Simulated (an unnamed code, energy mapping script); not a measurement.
# Spin model of EuO in the rock-salt structure from collinear orders, part 2 of 2

How strongly do the moments of EuO in the rock-salt structure couple under PBE? The plan is to run several orders and fit a Heisenberg model.

PBE; plane waves, collinear spin, no spin–orbit coupling.

So far. Step 5 (Run 4 (compensated +−; cell B, 4 atoms)): The run ends antiferromagnetic, 49.30 meV a magnetic atom above the parallel order of its cell (energies taken at zero occupation width, not the printed F). Step 6 (Run 5 (parallel; cell C, 6 atoms)): The run ends ferromagnetic. For each magnetic atom its energy differs from the parallel run of the first cell by 0.02 meV, an error that one common reference would have brought in.

In doubt: warnings of the run leave room for a lower electronic state (steps 7, 9, 11), so energies may not be the lowest and differences between runs may mislead.

### Step 7. Run 6 (uncompensated ++−; cell C, 6 atoms)

This order reverses 5.33 of the 12 neighbours at 3.66 Å, 1.33 of the 6 neighbours at 5.18 Å and 16 of the 24 neighbours at 6.34 Å, counted for an average magnetic atom.

input.yaml

```yaml
crystal:
  lattice:
    - [0.0, 2.58989784, 2.58989784]
    - [0.0, 2.58989784, -2.58989784]
    - [-7.76969352, -2.58989784, 0.0]
  atoms:
    - { symbol: Eu, position: [0.0, 0.0, 0.0], spin: 7.0 }
    - { symbol: Eu, position: [0.333333333, 0.333333333, 0.666666667], spin: 7.0 }
    - { symbol: Eu, position: [0.666666667, 0.666666667, 0.333333333], spin: -7.0 }
    - { symbol: O, position: [0.833333333, 0.833333333, 0.666666667] }
    - { symbol: O, position: [0.166666667, 0.166666667, 0.333333333] }
    - { symbol: O, position: [0.5, 0.5, 0.0] }
magnetization:
  spin_polarized: true
kpoints:
  mp_grid: { grid: [7, 7, 7] }
hamiltonian:
  xc: pbe
scf:
  occupations: { method: fermi_dirac, width: 0.05 }
output:
  eigenvalues: true
```

The run is started by

```
> dft run input.yaml --threads 4 --pin off --max-ram 8192MiB --backend cpu --events-out ev --progress --plain --runs-dir out
```

Numbers of over 12 decimals in the logs are rounded to 6 here.

The log of the run:

```text
[...]
Crystal: 6 atoms, lattice volume = 104.232 Å³
Basis set: ecut = 420 eV, 2005 PW (Γ)
Bands: 54, of which v1, the nominal top of the filled ones, is band 35 counted from 1 (34 counted from 0)
Symmetry: 16 space group operations
[...]
k-points: 40 of 343
[...]
Starting moments: Σ|m| = 21 μB on 3 of 6 sites
[...]
k-point 0 ↑: bands = [... 31 lower, 13.4203, 13.4490, 13.4490, 13.5774, 13.6357, 13.6481, 13.6481, 13.7003, ... 15 higher]
  k-point 1 ↑: bands = [... 31 lower, 13.4196, 13.4423, 13.4423, 13.5850, 13.6483, 13.6483, 13.6952, 13.6952, ... 15 higher]
  k-point 2 ↑: bands = [... 31 lower, 13.4184, 13.4258, 13.4258, 13.5709, 13.6490, 13.6490, 13.6854, 13.6854, ... 15 higher]
  k-point 39 ↓: bands = [... 31 lower, 13.5472, 14.4739, 15.1446, 16.9264, 17.3786, 17.4577, 17.8465, 17.8910, ... 15 higher]
[key lines of the parts left out:]
SCF converged after 17 iterations
Magnetization: 6.9679 μB (37.9839 up, 31.0161 down)
Free energy (F): -28010.883049 eV
Fermi energy:    13.717737 eV
```

Run time: 40 s. Hardware: 4 threads of Arm Neoverse N1, shared host; peak memory 0.68 GiB.

The run ends ferrimagnetic, 31.30 meV a magnetic atom above the parallel order of its cell (energies taken at zero occupation width, not the printed F).

### Step 8. Run 7 (parallel; cell D, 6 atoms)

The parallel order again, as the reference for this cell.

This run holds the same structure in another cell (c 8.190 → 8.972 Å, α 102.9 → 90.0°, β 102.9 → 90.0°, γ 90.0 → 120.0°).

input.yaml

```yaml
crystal:
  lattice:
    - [0.0, 2.58989784, 2.58989784]
    - [-2.58989784, 0.0, -2.58989784]
    - [-5.17979568, -5.17979568, 5.17979568]
  atoms:
    - { symbol: Eu, position: [0.0, 0.0, 0.0], spin: 7.0 }
    - { symbol: Eu, position: [0.333333333, 0.666666667, 0.666666667], spin: 7.0 }
    - { symbol: Eu, position: [0.666666667, 0.333333333, 0.333333333], spin: 7.0 }
    - { symbol: O, position: [0.666666667, 0.333333333, 0.833333333] }
    - { symbol: O, position: [0.0, 0.0, 0.5] }
    - { symbol: O, position: [0.333333333, 0.666666667, 0.166666667] }
magnetization:
  spin_polarized: true
kpoints:
  mp_grid: { grid: [8, 8, 3] }
hamiltonian:
  xc: pbe
scf:
  occupations: { method: fermi_dirac, width: 0.05 }
output:
  eigenvalues: true
```

The log of the run:

```text
[...]
Crystal: 6 atoms, lattice volume = 104.232 Å³
Basis set: ecut = 420 eV, 1973 PW (Γ)
Bands: 54, of which v1, the nominal top of the filled ones, is band 35 counted from 1 (34 counted from 0)
Symmetry: 36 space group operations
[...]
k-points: 25 of 192
[...]
Starting moments: Σ|m| = 21 μB on 3 of 6 sites
[...]
k-point 0 ↑: bands = [... 31 lower, 13.2876, 13.4685, 13.4685, 13.4824, 13.4830, 13.4830, 13.4884, 13.4884, ... 15 higher]
  k-point 1 ↑: bands = [... 31 lower, 13.4382, 13.4382, 13.4563, 13.4563, 13.4565, 13.4832, 13.4856, 13.4901, ... 15 higher]
  k-point 2 ↑: bands = [... 31 lower, 13.4315, 13.4385, 13.4417, 13.4485, 13.4611, 13.4636, 13.4788, 13.4832, ... 15 higher]
  k-point 24 ↓: bands = [... 31 lower, 17.8736, 17.8761, 17.8816, 17.8988, 17.9430, 18.0558, 18.0952, 18.1053, ... 15 higher]
[key lines of the parts left out:]
SCF converged after 14 iterations
Magnetization: 20.9596 μB (44.9798 up, 24.0202 down)
Free energy (F): -28010.973381 eV
Fermi energy:    13.772137 eV
```

Wall time 20 s (4 threads); peak memory 0.59 GiB; 65 s of CPU time.

The run ends ferromagnetic. For each magnetic atom its energy differs from the parallel run of the first cell by -0.35 meV, an error that one common reference would have brought in.

### Step 9. Run 8 (uncompensated ++−; cell D, 6 atoms)

This order reverses 4 of the 12 neighbours at 3.66 Å, 4 of the 6 neighbours at 5.18 Å and 12 of the 24 neighbours at 6.34 Å, counted for an average magnetic atom.

Changes to input.yaml since step 8:

```diff
@@ -8,3 +8,3 @@
     - { symbol: Eu, position: [0.333333333, 0.666666667, 0.666666667], spin: 7.0 }
-    - { symbol: Eu, position: [0.666666667, 0.333333333, 0.333333333], spin: 7.0 }
+    - { symbol: Eu, position: [0.666666667, 0.333333333, 0.333333333], spin: -7.0 }
     - { symbol: O, position: [0.666666667, 0.333333333, 0.833333333] }
```

The log of the run:

```text
[...]
Crystal: 6 atoms, lattice volume = 104.232 Å³
Basis set: ecut = 420 eV, 1973 PW (Γ)
Bands: 54, of which v1, the nominal top of the filled ones, is band 35 counted from 1 (34 counted from 0)
Symmetry: 12 space group operations
[...]
k-points: 25 of 192
[...]
Starting moments: Σ|m| = 21 μB on 3 of 6 sites
[...]
k-point 0 ↑: bands = [... 31 lower, 13.4520, 13.4559, 13.4714, 13.4714, 13.5861, 13.5903, 13.6477, 13.6477, ... 15 higher]
  k-point 1 ↑: bands = [... 31 lower, 13.4519, 13.4559, 13.4816, 13.4816, 13.5571, 13.6253, 13.6253, 14.1951, ... 15 higher]
  k-point 2 ↑: bands = [... 31 lower, 13.4359, 13.4359, 13.4375, 13.4777, 13.5394, 13.5556, 13.6128, 14.2461, ... 15 higher]
  k-point 24 ↓: bands = [... 31 lower, 14.9690, 15.8154, 16.0963, 16.2926, 16.6943, 16.9992, 17.7945, 17.8464, ... 15 higher]
[key lines of the parts left out:]
SCF converged after 16 iterations
Magnetization: 6.9521 μB (37.9760 up, 31.0240 down)
Free energy (F): -28010.886966 eV
Fermi energy:    13.681715 eV
```

The job ended after 20 s (4 threads; peak memory 0.62 GiB; 66 s of CPU time).

The run ends ferrimagnetic, 31.65 meV a magnetic atom above the parallel order of its cell (energies taken at zero occupation width, not the printed F).

### Step 10. Parallel start in cell E (6 atoms)

A new cell needs its own zero of energy.

This run holds the same structure in another cell (b 3.663 → 5.180 Å, c 8.972 → 6.344 Å, α 90.0 → 114.1°, β 90.0 → 106.8°, γ 120.0 → 90.0°).

input.yaml

```yaml
crystal:
  lattice:
    - [0.0, -2.58989784, -2.58989784]
    - [-5.17979568, 0.0, 0.0]
    - [2.58989784, 5.17979568, -2.58989784]
  atoms:
    - { symbol: Eu, position: [0.666666667, 0.666666667, 0.333333333], spin: 7.0 }
    - { symbol: Eu, position: [0.333333333, 0.333333333, 0.666666667], spin: 7.0 }
    - { symbol: Eu, position: [0.0, 0.0, 0.0], spin: 7.0 }
    - { symbol: O, position: [0.666666667, 0.166666667, 0.333333333] }
    - { symbol: O, position: [0.333333333, 0.833333333, 0.666666667] }
    - { symbol: O, position: [0.0, 0.5, 0.0] }
magnetization:
  spin_polarized: true
kpoints:
  mp_grid: { grid: [7, 7, 7] }
hamiltonian:
  xc: pbe
scf:
  occupations: { method: fermi_dirac, width: 0.05 }
output:
  eigenvalues: true
```

The log of the run:

```text
[...]
Crystal: 6 atoms, lattice volume = 104.232 Å³
Basis set: ecut = 420 eV, 2005 PW (Γ)
Bands: 54, of which v1, the nominal top of the filled ones, is band 35 counted from 1 (34 counted from 0)
Symmetry: 24 space group operations
[...]
k-points: 64 of 343
[...]
Starting moments: Σ|m| = 21 μB on 3 of 6 sites
[...]
k-point 0 ↑: bands = [... 31 lower, 13.2725, 13.3632, 13.3632, 13.3916, 13.3916, 13.4424, 13.4424, 13.4706, ... 15 higher]
  k-point 1 ↑: bands = [... 31 lower, 13.3530, 13.3734, 13.3861, 13.4156, 13.4311, 13.4444, 13.4528, 13.4588, ... 15 higher]
  k-point 2 ↑: bands = [... 31 lower, 13.3522, 13.3611, 13.3848, 13.4093, 13.4226, 13.4262, 13.4448, 13.4474, ... 15 higher]
  k-point 63 ↓: bands = [... 31 lower, 17.7528, 17.8226, 17.8226, 17.8991, 17.8991, 18.0713, 18.0713, 18.1295, ... 15 higher]
[key lines of the parts left out:]
SCF converged after 14 iterations
Magnetization: 20.9392 μB (44.9696 up, 24.0304 down)
Free energy (F): -28010.973280 eV
Fermi energy:    13.757155 eV
```

Run time: 45 s. Hardware: 4 threads; peak memory 0.8 GiB.

The run ends ferromagnetic. For each magnetic atom its energy differs from the parallel run of the first cell by 0.05 meV, an error that one common reference would have brought in.

### Step 11. Uncompensated ++− start in cell E (6 atoms)

This order reverses 6.67 of the 12 neighbours at 3.66 Å, 2.67 of the 6 neighbours at 5.18 Å and 8 of the 24 neighbours at 6.34 Å, counted for an average magnetic atom.

Changes to input.yaml since step 10:

```diff
@@ -8,3 +8,3 @@
     - { symbol: Eu, position: [0.333333333, 0.333333333, 0.666666667], spin: 7.0 }
-    - { symbol: Eu, position: [0.0, 0.0, 0.0], spin: 7.0 }
+    - { symbol: Eu, position: [0.0, 0.0, 0.0], spin: -7.0 }
     - { symbol: O, position: [0.666666667, 0.166666667, 0.333333333] }
```

The log of the run:

```text
[...]
Crystal: 6 atoms, lattice volume = 104.232 Å³
Basis set: ecut = 420 eV, 2005 PW (Γ)
Bands: 54, of which v1, the nominal top of the filled ones, is band 35 counted from 1 (34 counted from 0)
Symmetry: 8 space group operations
[...]
k-points: 64 of 343
[...]
Starting moments: Σ|m| = 21 μB on 3 of 6 sites
[...]
k-point 0 ↑: bands = [... 31 lower, 13.4146, 13.4645, 13.4747, 13.5071, 13.5846, 13.6121, 13.6211, 13.6710, ... 15 higher]
  k-point 1 ↑: bands = [... 31 lower, 13.4116, 13.4584, 13.4731, 13.5158, 13.5642, 13.6138, 13.6519, 13.9110, ... 15 higher]
  k-point 2 ↑: bands = [... 31 lower, 13.4136, 13.4463, 13.4698, 13.5321, 13.5348, 13.5972, 13.6219, 13.7851, ... 15 higher]
  k-point 63 ↓: bands = [... 31 lower, 15.5952, 15.7062, 16.3619, 16.6189, 16.6713, 17.5068, 17.7781, 17.8175, ... 15 higher]
[key lines of the parts left out:]
SCF converged after 18 iterations
Magnetization: 6.9804 μB (37.9902 up, 31.0098 down)
Free energy (F): -28010.841692 eV
Fermi energy:    13.716333 eV
```

The job ended after 70 s (4 threads; peak memory 0.81 GiB; 3.8 min of CPU time).

The run ends ferrimagnetic, 46.47 meV a magnetic atom above the parallel order of its cell (energies taken at zero occupation width, not the printed F).

### Step 12. From energies to couplings

Each energy difference is a sum of couplings weighted by the pairs that the order reverses. A few near shells are fitted to the differences by least squares. Energies are those extrapolated to zero occupation width, not the free energies F.

The orders that converged (zero: parallel moments in the same cell):

```tsv
order	atoms	energy (meV a magnetic atom)	moments (μB)	moments kept as typed	opposed neighbours at 3.66, 5.18, 6.34 Å
parallel in cell A	4	0.00	6.63	yes	0, 0, 0
compensated +− in cell A	4	44.00	6.58	yes	8, 0, 16
parallel in cell B	4	0.00	6.63	yes	0, 0, 0
compensated +− in cell B	4	49.30	6.58	yes	6, 6, 12
parallel in cell C	6	0.00	6.63	yes	0, 0, 0
uncompensated ++− in cell C	6	31.30	6.57 to 6.60	yes	5.33, 1.33, 16
parallel in cell D	6	0.00	6.64	yes	0, 0, 0
uncompensated ++− in cell D	6	31.65	6.58 to 6.60	yes	4, 4, 12
parallel in cell E	6	0.00	6.63	yes	0, 0, 0
uncompensated ++− in cell E	6	46.47	6.56 to 6.59	yes	6.67, 2.67, 8
```

The Heisenberg fit (each pair counts twice, positive J is ferromagnetic):

```tsv
pair	distance (Å)	neighbours	J (meV)
Eu–Eu	3.66	12	3.13
Eu–Eu	5.18	6	1.36
Eu–Eu	6.34	24	-0.192
Eu–Eu	7.33	12	0.0384
```

Adding the shell at 8.19 Å gives 3.1, 1.4, -0.19, 0.039 and 0.0011 meV and a mean-field temperature of 322 K, an exact solve that tests nothing.

In mean field these couplings order at 322 K, at q = 0 (the pattern repeats with the chemical cell).

### Step 13. Finite temperature

Mean field ignores fluctuations and overstates the ordering temperature, so the model is also sampled. The heat capacity peaks where order sets in.

Classical unit spins with these couplings on 8×8×8 copies of a cell that holds the lowest order (512 spins), heat-bath sweeps, cooled from random directions, 831 sweeps to settle and 2493 measured at each temperature, averaged over 4 runs.

```tsv
T (K)	order along the lowest pattern	net moment	heat capacity (k_B a spin)
38.6	0.95	0.95	1.09
66.1	0.91	0.91	1.08
107	0.85	0.85	1.14
135	0.80	0.80	1.27
162	0.74	0.74	1.39
203	0.63	0.63	1.77
231	0.53	0.53	1.99
244	0.45	0.45	2.11
258	0.35	0.35	2.16
286	0.19	0.19	0.88
327	0.11	0.11	0.38
354	0.09	0.09	0.26
```

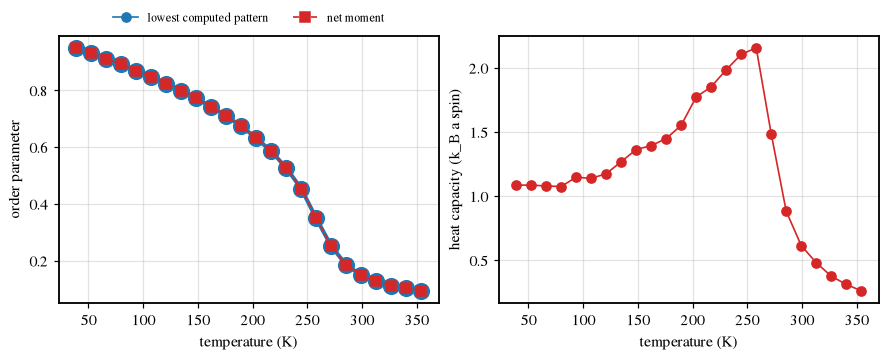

Order parameter and heat capacity against temperature.

The smoothed heat capacity peaks at 244 K.

### Step 14. Comparison

The first set of orders, under PBE+U (6 eV), took 27 min of CPU time summed over its finished orders (seed run apart), these 16 min.

```tsv
quantity	this set	first set
J at 3.66 Å, meV	3.13	1.19
J at 5.18 Å, meV	1.36	0.336
J at 6.34 Å, meV	-0.192	0.00521
J at 7.33 Å, meV	0.0384	0.0116
ordering temperature, mean field, K	322	128
heat-capacity peak, Monte Carlo, K	244	100
```

The coupling that led in the first set goes from 1.19 to 3.13 meV.

### Step 15. What came out

```json
{
 "lowest order tried": "parallel",
 "largest fitted value, Eu–Eu at 3.66 Å": "3.13 meV",
 "ordering temperature, mean field": "322 K",
 "heat-capacity peak, Monte Carlo": "244 K"
}
```

Of the orders tried, EuO in the rock-salt structure prefers parallel moments under PBE, and the heat capacity of the fitted model peaks near 244 K (Monte Carlo, classical spins). The coupling at 3.66 Å is 2.6 times that of the first set, at 0.61 times the CPU time. The largest fitted coupling is the Eu–Eu pair at 3.66 Å, ferromagnetic at 3.1 meV, across a ligand at about 90°. The orders also reverse pairs at 8.19 Å, which are not fitted, so the fitted values hold their part too. With 5 differences for 4 couplings the fit misses by 0.014 meV at most, a small part of the spread. In the fitted orders moments change by up to 1.1 % against the parallel run of the same cell, so their size stays put. Every order is gapless on its mesh at this level. In a metal exchange reaches farther, and a short model of fixed moments is less apt; where the compound is in fact an insulator, these couplings come from a wrongly metallic state. Monte Carlo puts the peak at 0.76 of the mean-field temperature, since mean field leaves out fluctuations. In tests on simple cubic and body-centred models such peaks lay 5 to 6 % under the bulk value. The parallel order holds 7 μB a magnetic atom, spin 3.5; the common factor (S+1)/S would raise the classical 244 K to 314 K, a correction that often overshoots. The classical value and the one scaled by (S+1)/S differ by a factor of 1.3, so closeness of either to the measured temperature is partly a matter of convention. The cell was built from a prototype and relaxed; a distortion that needs a larger cell, or another structure that the compound may prefer, is not captured.

Calculation against experiment:

```
                             quantity  measured    PBE (U 6 eV)  PBE, Monte Carlo  PBE, Monte Carlo × (S+1)/S
               lattice constant a (Å)     5.144  5.180 (+0.7 %)                 -                           -
ordering temperature (spin model) (K)        69               -    244 (+253.9 %)              314 (+355.0 %)
```

Measured values from arxiv:0903.1632 (2009) and arxiv:1103.0980 (2011).

**Verdict.** The lattice constant a is off by +0.7 %. The ordering temperature is off by +253.9 % at PBE, Monte Carlo. Zero-point motion and thermal expansion (measured at up to 300 K) are not in the computed lattice constants.

[Logs and program files are shortened in this print: banners, set-up blocks, solver, clock and traceback lines can be left out without a mark of their own.]

[Logs are printed without paths, hosts, clocks, repeated set-up lines and the standing remarks that a program may print on its own settings, such as how far it seeks lower states.]

[Hosts, paths, dates, database ids (printed as entryN), source tags and the programs' standing remarks are cut or masked in the printed files.]

[Where a cell is said to come from a database of computed structures, the database is the Materials Project.]
